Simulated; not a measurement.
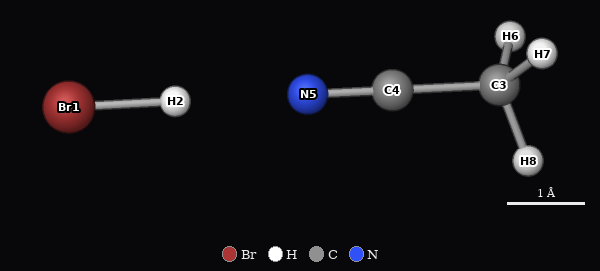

**Figure 1.** The structure (ball-and-stick view, seen at a tilt; atoms are numbered from 1 in the order of the input).

**Run report: C2H4BrN, single-point calculation**

- system: C2H4BrN
- method: RHF-CCSD(T), frozen core/def2-TZVPPD

The geometry: rigid move from PBE0-D4/def2-TZVP.

### What the program printed
```
Functional definition: HF
  name "HF"
  cite "Fock, Z. Phys. 61, 126 (1930) doi:10.1007/BF01340294"
  parent pbe
  exchange = exact_x
  correlation = 0
1407 factors; integrals over basis functions are off by at most 1.2e-3 eV
mean field evaluation 1: about -73603.5891 eV, gradient 3.1e1 eV
mean field evaluation 2: about -73603.7199 eV, gradient 3.1e1 eV
mean field evaluation 4: about -73606.2247 eV, gradient 5.1e0 eV
mean field evaluation 8: about -73606.3134 eV, gradient 3.7e-1 eV
mean field evaluation 16: about -73603.5891 eV, gradient 3.1e1 eV
mean field -73606.31399627 eV, -2704.9821472114 hartree, gradient 1.8e-6 eV, S^2 0.000000; 0 other end points of the search recorded, 0 dependent functions left out
12 core orbitals not correlated: weight in the atoms' cores, before any rotation towards them, 1.000 or more for the frozen orbitals, at most 0.000 for the correlated occupied ones
reference -73606.31399627 eV, -2704.9821472114 hartree; 17, 17 occupied and 207, 207 virtual orbitals, 1407 factors
second order -22.08595785 eV of doubles, -0.00000000 eV of singles
cycle   1  -21.98067393 eV  change    1.1e-1 eV  update   1.0e-1
cycle   2  -22.56731099 eV  change   -5.9e-1 eV  update   3.0e-2
cycle   3  -22.67700905 eV  change   -1.1e-1 eV  update   1.3e-2
cycle   4  -22.67132461 eV  change    5.7e-3 eV  update   3.5e-3
cycle   5  -22.67432474 eV  change   -3.0e-3 eV  update   1.4e-3
cycle   6  -22.67497709 eV  change   -6.5e-4 eV  update   3.3e-4
cycle   7  -22.67498020 eV  change   -3.1e-6 eV  update   1.0e-4
cycle   8  -22.67503920 eV  change   -5.9e-5 eV  update   2.8e-5
cycle   9  -22.67505941 eV  change   -2.0e-5 eV  update   9.8e-6
perturbative correction -0.95056991 eV, -0.0349328000 hartree
Total energy: -73629.93962559 eV, -2705.8503730749 hartree
```

The run was set up as follows.

### Input
```yaml
crystal:
  periodic: [false, false, false]
  atoms:
    - {symbol: Br, position_ang: [0.817768, 1.251798, -4.045518]}
    - {symbol: H, position_ang: [0.547361, 0.832285, -2.694425]}
    - {symbol: C, position_ang: [-0.288774, -0.438917, 1.420980]}
    - {symbol: C, position_ang: [-0.010969, -0.020703, 0.063696]}
    - {symbol: N, position_ang: [0.209151, 0.310758, -1.012025]}
    - {symbol: H, position_ang: [-0.373985, -1.525555, 1.465202]}
    - {symbol: H, position_ang: [0.518263, -0.118638, 2.081368]}
    - {symbol: H, position_ang: [-1.224802, 0.005068, 1.762642]}
basis:
  gaussian: {orbitals: "def2-TZVPPD.json"}
correlation: {method: ccsd_t}
```

Command:
```bash
dft run in.yaml --threads 4 --pin off --events-out ev --progress --plain --max-ram 9574MiB
```

### Summary

| quantity | value |
| --- | --- |
| outcome | converged |
| total energy | −73629.9396 eV |
| mean-field energy | −73606.3140 eV |
| CCSD correlation | −22.6751 eV |
| (T) correction | −0.9506 eV |
| T1 diagnostic | 0.010 |
| SCF solution under orbital rotations | stable |
| hardware | 4 threads of AMD EPYC, 15 GiB of memory available, shared host |
| wall time | 51 s (CPU time 3.3 min) |
| peak memory | 4.5 GiB |
